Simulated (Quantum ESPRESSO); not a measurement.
**ZrO2 (Cubic zirconia): phonons under pressure, with a fit**

Aim: pressure coefficients and Grüneisen parameters of the optical modes of ZrO2 (Cubic zirconia).

Calculated with Quantum ESPRESSO 7.5; DFT LDA, scalar-relativistic, plane waves, PseudoDojo norm-conserving pseudopotentials.

The database entry behind the starting cell differs from later determinations by our own check (about 0.5 % short), so it need not match the best structure at ambient conditions.

**1. The relaxed structure**

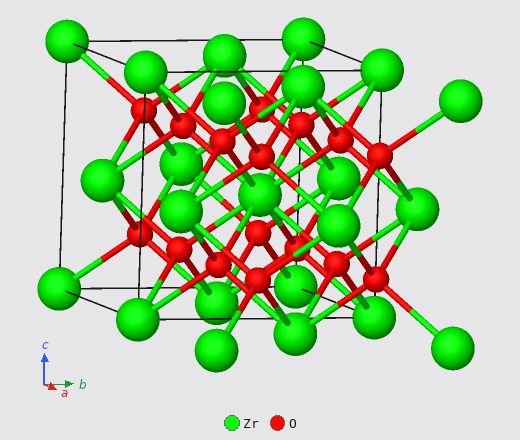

The cell as given, slightly off an axis (zirconium green, oxygen red). 2×1×1 cells are drawn. This picture shows the conventional cell, with its axes. Some periodic images of atoms are drawn too.

This is the cell after its relaxation at this level of theory, not the database cell from which that began.

**2. Runs at several pressures**

At each target pressure cell and atoms are relaxed, then the response at Γ is solved (no LO-TO term, no sum rule). Modes are followed by their symmetry labels, the optical ones numbered from below. Cutoff 92 Ry, k mesh 8×8×8. The relaxations use a cutoff a fifth higher.

From the response at 20 GPa:

The log of the run:

```text
[banners, grids, parts of the stress and lines that vanish by symmetry left out]
Program PHONON v.7.5
     Reading xml data from directory:

[...]
Exchange-correlation= PW
                           (   1   4   0   0   0   0   0)
[...]
kinetic-energy cut-off    =      92.0000  Ry
     charge density cut-off    =     368.0000  Ry
     convergence threshold     =      1.0E-18
[...]
Exchange-correlation= PW
                           (   1   4   0   0   0   0   0)
[...]
q = (   0.0000000   0.0000000   0.0000000 )
     49 Sym.Ops. (with q -> -q+G )
     G cutoff =  402.4843  (  23973 G-vectors)     FFT grid: ( 45, 45, 45)
     number of k points=    29
[...]
Mode symmetry, O_h (m-3m)  point group:
[...]
Dielectric constant
[...]
End of electric fields calculation
          Dielectric constant in cartesian axis
          (       5.724134777      -0.000000000       0.000000000 )
          (      -0.000000000       5.724134777       0.000000000 )
          (      -0.000000000       0.000000000       5.724134777 )
          Effective charges (d Force / dE) in cartesian axis without acoustic sum rule applied (asr)
           atom    1  Zr    Mean Z*:        5.76694
      Ex  (        5.76694        0.00000        0.00000 )
      Ey  (        0.00000        5.76694       -0.00000 )
      Ez  (        0.00000       -0.00000        5.76694 )
           atom    2  O     Mean Z*:       -2.88333
      Ex  (       -2.88333        0.00000       -0.00000 )
      Ey  (        0.00000       -2.88333       -0.00000 )
      Ez  (        0.00000       -0.00000       -2.88333 )
           atom    3  O     Mean Z*:       -2.88333
      Ex  (       -2.88333        0.00000        0.00000 )
      Ey  (        0.00000       -2.88333       -0.00000 )
      Ez  (        0.00000       -0.00000       -2.88333 )
          Effective charges Sum: Mean:        0.00028
[...]
Effective charges (d Force / dE) in cartesian axis with asr applied:
           atom    1  Zr    Mean Z*:        5.76684
[...]
atom    2  O     Mean Z*:       -2.88342
[...]
atom    3  O     Mean Z*:       -2.88342
[...]
Representation #   1 modes #   1   2   3
[...]
End of self-consistent calculation
     Convergence has been achieved
     Representation #   2 modes #   4   5   6
[...]
End of self-consistent calculation
     Convergence has been achieved
     Representation #   3 modes #   7   8   9
[...]
End of self-consistent calculation
     Convergence has been achieved
[...]
Dielectric constant in cartesian axis
          (       5.724134777      -0.000000000       0.000000000 )
          (      -0.000000000       5.724134777       0.000000000 )
          (      -0.000000000       0.000000000       5.724134777 )
          Effective charges (d Force / dE) in cartesian axis without acoustic sum rule applied (asr)
           atom    1  Zr    Mean Z*:        5.76694
      Ex  (        5.76694        0.00000        0.00000 )
      Ey  (        0.00000        5.76694       -0.00000 )
      Ez  (        0.00000       -0.00000        5.76694 )
           atom    2  O     Mean Z*:       -2.88333
      Ex  (       -2.88333        0.00000       -0.00000 )
      Ey  (        0.00000       -2.88333       -0.00000 )
      Ez  (        0.00000       -0.00000       -2.88333 )
           atom    3  O     Mean Z*:       -2.88333
      Ex  (       -2.88333        0.00000        0.00000 )
      Ey  (        0.00000       -2.88333       -0.00000 )
      Ez  (        0.00000       -0.00000       -2.88333 )
          Effective charges Sum: Mean:        0.00028
[...]
Effective charges (d Force / dE) in cartesian axis with asr applied:
           atom    1  Zr    Mean Z*:        5.76684
[...]
atom    2  O     Mean Z*:       -2.88342
[...]
atom    3  O     Mean Z*:       -2.88342
[...]
q = (    0.000000000   0.000000000   0.000000000 )
[...]
freq (    1) =      -0.002812 [THz] =      -0.093783 [cm-1]
     freq (    2) =      -0.002812 [THz] =      -0.093783 [cm-1]
     freq (    3) =      -0.002812 [THz] =      -0.093783 [cm-1]
     freq (    4) =      10.028815 [THz] =     334.525265 [cm-1]
     freq (    5) =      10.028815 [THz] =     334.525265 [cm-1]
     freq (    6) =      10.028815 [THz] =     334.525265 [cm-1]
     freq (    7) =      19.232280 [THz] =     641.519823 [cm-1]
     freq (    8) =      19.232280 [THz] =     641.519823 [cm-1]
     freq (    9) =      19.232280 [THz] =     641.519823 [cm-1]
[...]
Mode symmetry, O_h (m-3m)  point group:
     freq (   1-   3) =         -0.1  [cm-1]   --> T_1u G_15  G_4- I
     freq (   4-   6) =        334.5  [cm-1]   --> T_1u G_15  G_4- I
     freq (   7-   9) =        641.5  [cm-1]   --> T_2g G_25' G_5+ R

   JOB DONE.
```

The run near 4.0 GPa is held back.

```
pressure (GPa)  volume (Å³/atom)  T1u (cm⁻¹)  T2g (cm⁻¹)
         -4.00            10.732      247.78      569.41
          0.00            10.569      264.99      582.80
          4.00            10.419           ?           ?
          8.00            10.279      295.51      607.73
         12.00            10.148      309.30      619.43
         16.00            10.026      322.26      630.68
         20.00             9.910      334.53      641.52
```

**3. The fit**

With u = ln(V/V₀), counted from the first relaxed cell, a cubic through P(u) has the slope −B at u = 0, which gives B = 271 GPa. Polynomials ln ω = ln ω₀ − γ u + c u² + d u³ through the other rows give γ, and the pressure coefficient is dω/dP = γ ω₀ / B. The held-back run has u = -0.0143.

```
mode  ω₀ (cm⁻¹)      γ       c      d  dω/dP (cm⁻¹/GPa)  secant from -4 to 8 GPa  predicted at 4.0 GPa
 T1u      265.0  4.219  -11.60  -35.2              4.12                     3.98                 280.8
 T2g      582.8  1.519   -0.47   -0.3              3.26                     3.19                 595.5
```

**4. The run that was held back**

The log of the run:

```text
[banners, grids, parts of the stress and lines that vanish by symmetry left out]
[banner, memory and clock lines left out]
Program PHONON v.7.5

[...]
Exchange-correlation= PW
                           (   1   4   0   0   0   0   0)
[...]
kinetic-energy cut-off    =      92.0000  Ry
     charge density cut-off    =     368.0000  Ry
     convergence threshold     =      1.0E-18
[...]
Exchange-correlation= PW
                           (   1   4   0   0   0   0   0)
[...]
q = (   0.0000000   0.0000000   0.0000000 )
     49 Sym.Ops. (with q -> -q+G )
     G cutoff =  416.1646  (  25125 G-vectors)     FFT grid: ( 45, 45, 45)
     number of k points=    29
[...]
Mode symmetry, O_h (m-3m)  point group:
[...]
Dielectric constant
[...]
End of electric fields calculation
          Dielectric constant in cartesian axis
          (       5.757244830       0.000000000      -0.000000000 )
          (      -0.000000000       5.757244830       0.000000000 )
          (       0.000000000       0.000000000       5.757244830 )
          Effective charges (d Force / dE) in cartesian axis without acoustic sum rule applied (asr)
           atom    1  Zr    Mean Z*:        5.74684
      Ex  (        5.74684       -0.00000       -0.00000 )
      Ey  (       -0.00000        5.74684       -0.00000 )
      Ez  (       -0.00000       -0.00000        5.74684 )
           atom    2  O     Mean Z*:       -2.87327
      Ex  (       -2.87327        0.00000       -0.00000 )
      Ey  (       -0.00000       -2.87327        0.00000 )
      Ez  (       -0.00000        0.00000       -2.87327 )
[...]
(       0.000000000       0.000000000       5.757244830 )
          Effective charges (d Force / dE) in cartesian axis without acoustic sum rule applied (asr)
           atom    1  Zr    Mean Z*:        5.74684
      Ex  (        5.74684       -0.00000       -0.00000 )
      Ey  (       -0.00000        5.74684       -0.00000 )
      Ez  (       -0.00000       -0.00000        5.74684 )
           atom    2  O     Mean Z*:       -2.87327
      Ex  (       -2.87327        0.00000       -0.00000 )
      Ey  (       -0.00000       -2.87327        0.00000 )
      Ez  (       -0.00000        0.00000       -2.87327 )
           atom    3  O     Mean Z*:       -2.87327
      Ex  (       -2.87327       -0.00000       -0.00000 )
      Ey  (       -0.00000       -2.87327        0.00000 )
      Ez  (       -0.00000        0.00000       -2.87327 )
          Effective charges Sum: Mean:        0.00031
[...]
Effective charges (d Force / dE) in cartesian axis with asr applied:
           atom    1  Zr    Mean Z*:        5.74674
[...]
atom    2  O     Mean Z*:       -2.87337
[...]
atom    3  O     Mean Z*:       -2.87337
[...]
q = (    0.000000000   0.000000000   0.000000000 )
[...]
freq (    1) =      -0.025489 [THz] =      -0.850227 [cm-1]
     freq (    2) =      -0.025489 [THz] =      -0.850227 [cm-1]
     freq (    3) =      -0.025489 [THz] =      -0.850227 [cm-1]
     freq (    4) =       8.418238 [THz] =     280.802191 [cm-1]
     freq (    5) =       8.418238 [THz] =     280.802191 [cm-1]
     freq (    6) =       8.418238 [THz] =     280.802191 [cm-1]
     freq (    7) =      17.853601 [THz] =     595.532031 [cm-1]
     freq (    8) =      17.853601 [THz] =     595.532031 [cm-1]
     freq (    9) =      17.853601 [THz] =     595.532031 [cm-1]
[...]
Mode symmetry, O_h (m-3m)  point group:
     freq (   1-   3) =         -0.9  [cm-1]   --> T_1u G_15  G_4- I
     freq (   4-   6) =        280.8  [cm-1]   --> T_1u G_15  G_4- I
     freq (   7-   9) =        595.5  [cm-1]   --> T_2g G_25' G_5+ R
```

It gives 280.80 (T1u) and 595.53 (T2g) cm⁻¹; the largest miss is 0.03 cm⁻¹.

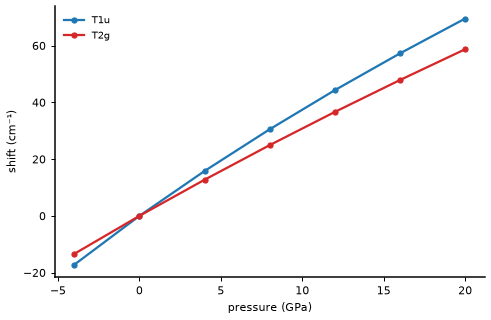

Shifts of the modes against pressure.

**5. What came out**

```json
{
  "pressure coefficient of T1u": "4.12 cm⁻¹/GPa",
  "pressure coefficient of T2g": "3.26 cm⁻¹/GPa",
  "bulk modulus": "271 GPa"
}
```

What this shows: Of the modes listed, the T1u mode of ZrO2 (Cubic zirconia) shifts most, by 4.1 cm⁻¹ a GPa at zero pressure. All listed modes stiffen under pressure. These are harmonic values at zero temperature for the structure held in this symmetry; a run at Γ can't show instabilities elsewhere in the zone, and a change of phase was not looked for.

Wall times in the study that this comes from, which may hold more runs than are used here (LDA, ZrO2, 3 atoms, k-mesh 8×8×8, cutoff 92 Ry), all on 4 MPI ranks of Arm Neoverse N1, shared host:

| program | run | runs | wall time |
| --- | --- | --- | --- |
| Quantum ESPRESSO's pw.x | SCF | 7 | 23 to 29 s each |
| Quantum ESPRESSO's ph.x | phonons by linear response | 7 | 8.4 to 9 min each |

Each time is that of one step. Some steps read the files of earlier runs, which need not all be listed here.

[Host names and launcher messages were left out of these logs when they were recorded.]

[Logs are printed without paths, hosts, clocks, repeated set-up lines and the standing remarks that a program may print on its own settings, such as how far it seeks lower states.]

[Hosts, paths, dates, database ids (printed as entryN), source tags and the programs' standing remarks are cut or masked in the printed files.]
